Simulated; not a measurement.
# C₃H₅NO: inputs that go wrong

Aim: try 3 inputs for C₃H₅NO as typed, read how each ends, and find what has to change.

Method: the settings change from run to run; program: unnamed code, Gaussian basis.

## (1) The molecule

The geometry comes from an earlier relaxation with PBE0-D4 in a triple-zeta def2 set; it is a stationary point, not always the lowest conformer.

SMILES `CCOC#N`, 10 atoms, charge 0, spin multiplicity 1.

Atoms are counted from 1 here; the program's logs count them from 0.

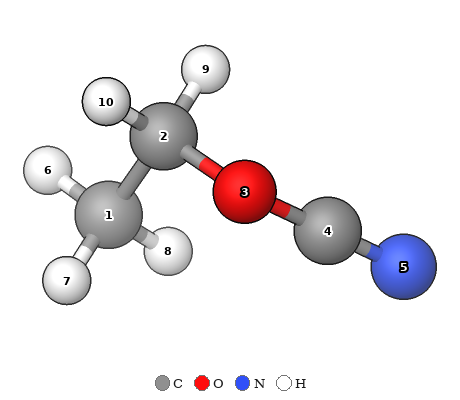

The geometry (carbon grey, oxygen red, nitrogen blue, hydrogen white); atoms are numbered from 1 in the order of the file.

## (2) Attempt 1

Input file in.yaml:

```yaml
crystal:
  periodic: [false, false, false]
  atoms:
    - {symbol: C, position_ang: [0.127859, -0.878790, 0.513138]}
    - {symbol: C, position_ang: [0.509283, 0.041250, 0.516486]}
    - {symbol: O, position_ang: [0.754350, 0.813510, -1.096837]}
    - {symbol: C, position_ang: [0.053283, 1.460102, -1.481655]}
    - {symbol: N, position_ang: [-0.875563, 1.411453, -2.162197]}
    - {symbol: H, position_ang: [-0.531155, -1.445809, 1.633472]}
    - {symbol: H, position_ang: [0.443762, -1.890412, -0.462412]}
    - {symbol: H, position_ang: [-0.969853, -0.843126, -0.181584]}
    - {symbol: H, position_ang: [-0.308630, 1.052719, 1.123042]}
    - {symbol: H, position_ang: [1.359468, 0.076382, 1.163675]}
basis:
  gaussian: {orbitals: def2-TZVP}
hamiltonian: {xc: {name: BHLYP}, dispersion: d3bj}
relax: {f_tol: 0.0001, max_steps: 3}
```

The run is started by

```bash
dft run in.yaml --threads 2 --pin off --events-out ev --progress --plain --max-ram 4352MiB
```

Standard output:

```text
Functional definition: BHLYP
  name "BHLYP"
  cite "Becke, J. Chem. Phys. 98, 1372 (1993) doi:10.1063/1.464304"
  cite "Becke, Phys. Rev. A 38, 3098 (1988) doi:10.1103/PhysRevA.38.3098"
  cite "Lee, Yang & Parr, Phys. Rev. B 37, 785 (1988) doi:10.1103/PhysRevB.37.785"
  parameter a = 0.5
  exchange = (1 - a)*b88_x + a*exact_x
  correlation = lyp_c
1229 factors; their error is unknown
mean field evaluation 1: about -6692.6693 eV, gradient 8.2e1 eV
mean field evaluation 2: about -6674.4652 eV, gradient 1.1e2 eV
mean field evaluation 4: about -6707.0228 eV, gradient 1.3e1 eV
mean field evaluation 8: about -6707.4512 eV, gradient 1.9e-1 eV
mean field evaluation 16: about -6707.5030 eV, gradient 1.4e-3 eV
mean field -6707.50296445 eV, -246.4961874348 hartree, gradient 1.8e-5 eV, S^2 0.000000; 0 other end points of the search recorded, 0 dependent functions left out
the calculation of the forces begins
reference -6707.50314435 eV, -246.4961940460 hartree; 19, 19 occupied and 166, 166 virtual orbitals, 1229 factors
relax step   1: F+E_penalty+E_count = -6707.76901512 eV  Δ(F+E_penalty+E_count) = +0.000e0 eV  max|allowed force component| = 5.885e1 eV/Å  Δτ_max = 0.0000 Å  (37 SCF iters, accepted)
these checks for a lower state are left out or cut short: starts, cluster_reference, orbital_swaps, neighbouring_geometries, increment
1229 factors; their error is unknown
mean field -6721.87915961 eV, -247.0245028624 hartree, gradient 2.0e-5 eV, S^2 0.000000; 0 other end points of the search recorded, 0 dependent functions left out
the calculation of the forces begins
reference -6721.87933231 eV, -247.0245092089 hartree; 19, 19 occupied and 166, 166 virtual orbitals, 1229 factors
relax step   2: F+E_penalty+E_count = -6722.10673416 eV  Δ(F+E_penalty+E_count) = -1.434e1 eV  max|allowed force component| = 9.952e0 eV/Å  Δτ_max = 0.1948 Å  (40 SCF iters, accepted)
these checks for a lower state are left out or cut short: starts, cluster_reference, orbital_swaps, neighbouring_geometries, increment
1229 factors; their error is unknown
mean field evaluation 32: about -6724.5654 eV, gradient 2.2e1 eV
mean field -6725.80739029 eV, -247.1688626773 hartree, gradient 2.0e-5 eV, S^2 0.000000; 0 other end points of the search recorded, 0 dependent functions left out
the calculation of the forces begins
reference -6725.80755269 eV, -247.1688686451 hartree; 19, 19 occupied and 166, 166 virtual orbitals, 1229 factors
relax step   3: F+E_penalty+E_count = -6726.03002791 eV  Δ(F+E_penalty+E_count) = -3.923e0 eV  max|allowed force component| = 3.837e0 eV/Å  Δτ_max = 0.1989 Å  (41 SCF iters, accepted)
Error: geometry relaxation did not converge after 3 steps: max|allowed force component| = 3.84e0 eV/Å (threshold 1.0e-4). Raise `relax.max_steps` over both its present limit and 3, loosen `relax.f_tol`, or start from a geometry closer to equilibrium. Where this run's directory can be resumed (`checkpoint.write`), a resume goes on for up to `relax.max_steps` more
```

Run time: 4.5 s. Hardware: 2 threads of AMD EPYC 9R45, shared host; peak memory 0.44 GiB.

Diagnosis: It stopped unconverged. The relaxation is allowed too few steps for its threshold. The start was also shaken off the relaxed geometry, so there is far to go. Its coordinates are also moved off the relaxed structure. To mend it, raise relax.max_steps.

## (3) Attempt 2

Input file in.yaml:

```yaml
crystal:
  periodic: [false, false, false]
  atoms:
    - {symbol: C, position_ang: [-0.633589, -2.269514, 0.799325]}
    - {symbol: C, position_ang: [0.987219, 0.557912, 1.359973]}
    - {symbol: O, position_ang: [2.055090, 1.870054, -1.368208]}
    - {symbol: C, position_ang: [0.046237, 2.734633, -3.140766]}
    - {symbol: N, position_ang: [-1.719848, 3.539346, -4.781833]}
    - {symbol: H, position_ang: [-1.358765, -3.195607, 2.894690]}
    - {symbol: H, position_ang: [0.782501, -3.872095, -0.290595]}
    - {symbol: H, position_ang: [-2.577907, -1.895674, -0.561427]}
    - {symbol: H, position_ang: [-0.387274, 2.191025, 2.463994]}
    - {symbol: H, position_ang: [2.989597, 0.227061, 2.631224]}
basis:
  gaussian: {orbitals: def2-SVPD}
total_charge: 1
magnetization: {spin_polarized: true, initial_magnetization: 1}
hamiltonian: {xc: {name: wPBEh}}
scf: {lower_state_search: off}
output: {forces: true}
```

Same command.

Standard output (excerpt; [...] marks lines left out):

```text
Functional definition: wPBEh
  name "wPBEh"
  cite "Heyd, Scuseria & Ernzerhof, J. Chem. Phys. 118, 8207 (2003) doi:10.1063/1.1564060"
  cite "Krukau, Vydrov, Izmaylov & Scuseria, J. Chem. Phys. 125, 224106 (2006) doi:10.1063/1.2404663"
  cite "Heyd & Scuseria, J. Chem. Phys. 120, 7274 (2004) doi:10.1063/1.1668634"
  cite "Ernzerhof & Perdew, J. Chem. Phys. 109, 3313 (1998) doi:10.1063/1.476928"
  cite "Perdew, Burke & Ernzerhof, Phys. Rev. Lett. 77, 3865 (1996) doi:10.1103/PhysRevLett.77.3865"
  parent pbe
[...]
1187 factors; their error is unknown
193 factors; integrals over basis functions are off by at most 1.4e-6 eV
[...]
mean field -6663.53103474 eV, -244.8802488230 hartree, gradient 2.8e-6 eV, S^2 6.672065; 0 other end points of the search recorded, 0 dependent functions left out
[...]
Atom 1 at     0.987219     0.557912     1.359973 Å, force     0.165192     0.242219     0.229268 eV/Å
Atom 2 at     2.055090     1.870054    -1.368208 Å, force    -0.675785     0.070452    -0.180191 eV/Å
Atom 3 at     0.046237     2.734633    -3.140766 Å, force    -0.025602     0.036271    -0.051202 eV/Å
Atom 4 at    -1.719848     3.539346    -4.781833 Å, force     0.576507    -0.260454     0.531102 eV/Å
Atom 5 at    -1.358765    -3.195607     2.894690 Å, force     0.223502     0.283519    -0.672322 eV/Å
Atom 6 at     0.782501    -3.872095    -0.290595 Å, force    -0.436395     0.572151     0.335112 eV/Å
Atom 7 at    -2.577907    -1.895674    -0.561427 Å, force     0.659661    -0.079395     0.420498 eV/Å
Atom 8 at    -0.387274     2.191025     2.463994 Å, force     0.372987    -0.517760    -0.315239 eV/Å
Atom 9 at     2.989597     0.227061     2.631224 Å, force    -0.629861     0.055065    -0.383144 eV/Å
Dipole moment:    -0.339039    -1.665515     1.889357 e Å
Checks for a lower state left out: stability, starts, cluster_reference, orbital_swaps, neighbouring_geometries, increment
```

Run time: 12 s. Hardware: 2 threads of AMD EPYC 9R45, shared host; peak memory 0.49 GiB.

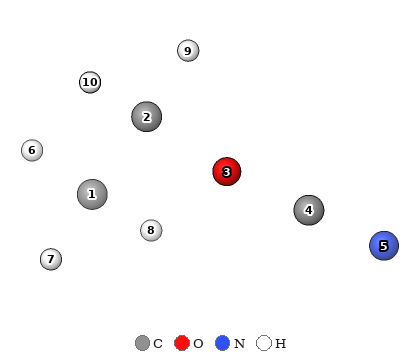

The geometry of this input.

Diagnosis: The run converged, but a converged run isn't a right one. The geometry is stretched to more than twice its size. The shortest distance is 2.39 Å (C2–H10), against 1.09 Å in the relaxed molecule. It also asks for charge 1 and multiplicity 2, another species or state than the molecule above. Its energy is no property of the relaxed molecule. To mend it, use the relaxed coordinates, and set charge and spin to those of the species named.

## (4) Attempt 3

Input file in.yaml:

```yaml
crystal:
  periodic: [false, false, false]
  atoms:
    - {symbol: C, position_ang: [-0.633589, -2.269514, 0.799325]}
    - {symbol: C, position_ang: [0.987219, 0.557912, 1.359973]}
    - {symbol: O, position_ang: [2.055090, 1.870054, -1.368208]}
    - {symbol: C, position_ang: [0.046237, 2.734633, -3.140766]}
    - {symbol: N, position_ang: [-1.719848, 3.539346, -4.781833]}
    - {symbol: H, position_ang: [-1.358765, -3.195607, 2.894690]}
    - {symbol: H, position_ang: [0.782501, -3.872095, -0.290595]}
    - {symbol: H, position_ang: [-2.577907, -1.895674, -0.561427]}
    - {symbol: H, position_ang: [-0.387274, 2.191025, 2.463994]}
    - {symbol: H, position_ang: [2.989597, 0.227061, 2.631224]}
basis:
  gaussian: {orbitals: 6-31G}
hamiltonian: {xc: {name: BHLYP}, dispersion: d4}
output: {forces: true}
```

Same command.

Standard output (excerpt; [...] marks lines left out):

```text
Functional definition: BHLYP
  name "BHLYP"
  cite "Becke, J. Chem. Phys. 98, 1372 (1993) doi:10.1063/1.464304"
  cite "Becke, Phys. Rev. A 38, 3098 (1988) doi:10.1103/PhysRevA.38.3098"
  cite "Lee, Yang & Parr, Phys. Rev. B 37, 785 (1988) doi:10.1103/PhysRevB.37.785"
[...]
748 factors; integrals over basis functions are off by at most 2.3e-4 eV
[...]
mean field -6669.83932971 eV, -245.1120743874 hartree, gradient 7.7e-9 eV, S^2 0.000000; 6 other end points of the search recorded, 0 dependent functions left out
[...]
reference -6669.83964469 eV, -245.1120859628 hartree; 19, 19 occupied and 36, 36 virtual orbitals, 748 factors
Total energy: -6669.94602295 eV, -245.1159952915 hartree
Atom 0 at    -0.633589    -2.269514     0.799325 Å, force    -1.073490    -2.013176    -0.330188 eV/Å
Atom 1 at     0.987219     0.557912     1.359973 Å, force     0.524698     1.116148     2.404284 eV/Å
Atom 2 at     2.055090     1.870054    -1.368208 Å, force    -0.645052     0.089379    -0.234585 eV/Å
Atom 3 at     0.046237     2.734633    -3.140766 Å, force    -1.466240     0.861049    -1.623203 eV/Å
Atom 4 at    -1.719848     3.539346    -4.781833 Å, force     2.064010    -1.080844     2.089328 eV/Å
Atom 5 at    -1.358765    -3.195607     2.894690 Å, force     0.756351     0.954854    -2.051280 eV/Å
Atom 6 at     0.782501    -3.872095    -0.290595 Å, force    -1.364168     1.608320     1.085040 eV/Å
Atom 7 at    -2.577907    -1.895674    -0.561427 Å, force     1.823893    -0.275951     1.246635 eV/Å
Atom 8 at    -0.387274     2.191025     2.463994 Å, force     1.717035    -1.803874    -1.182494 eV/Å
Atom 9 at     2.989597     0.227061     2.631224 Å, force    -2.337038     0.544093    -1.403536 eV/Å
Dipole moment:    -0.057361     0.037816    -0.103087 e Å
```

Wall time 3.4 s (2 threads of AMD EPYC 9R45, shared host); peak memory 0.43 GiB.

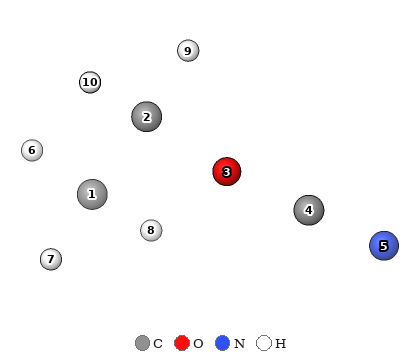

The geometry of this input.

Diagnosis: It ended without an error, which proves nothing about the input. The geometry is stretched to more than twice its size. The shortest distance is 2.39 Å (C2–H10), against 1.09 Å in the relaxed molecule. Its energy is no property of the relaxed molecule. Fix: use the relaxed coordinates.

## (5) How the tries ended

```csv
attempt,level,ended,cause,time
1,BHLYP/def2-TZVP,not converged,the relaxation is allowed too few steps for its threshold,4.5 s
2,wPBEh/def2-SVPD,converged,the geometry is stretched to more than twice its size,12 s
3,BHLYP/6-31G,converged,the geometry is stretched to more than twice its size,3.4 s
```

In words: 1 not converged, 2 converged. The dangerous case is the input that converges on a wrong geometry, charge, spin, basis or grid: often only a look at the input shows it.
